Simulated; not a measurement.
# AlN: how far functionals differ on the gap

AlN (space group P6₃mc, No. 186), a = 3.113 Å and c = 4.981 Å. Every run used the same cell, in the unnamed code. The cell is the measured one.

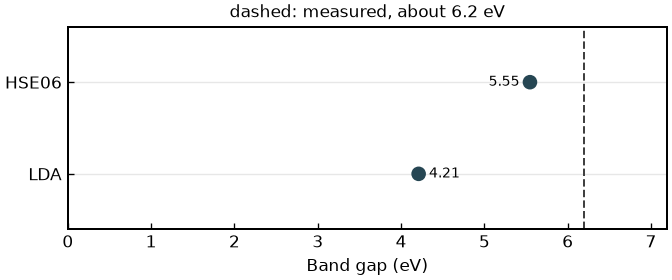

LDA gives the smallest gap, 4.21 eV, and HSE06 the largest, 5.55 eV. Beside the measured gap of about 6.2 eV, LDA lies 32 % too low and HSE06 11 % too low. Both place the band edges at Γ, so the gap is direct.

Values given without a source come from calculations.

Measured cost of this study's runs, whether or not they are used above (unnamed code, LDA, AlN, 4 atoms, cutoff 420 eV), all on 4 threads of Arm Neoverse V2, shared host:

| run | k-mesh | dense mesh | runs | wall time |
| --- | --- | --- | --- | --- |
| SCF | 6×6×4 | – | 1 | 0.37 s |
| relaxation of atoms | 9×9×6 | – | 1 | 2.9 s |
| SCF, dense-mesh levels and bands, from a saved state | 9×9×6 | 18×18×8 | 1 | 3.1 s |
| SCF and states at listed k-points, from a saved state | 9×9×6 | – | 3 | 1.1 to 3 s each |
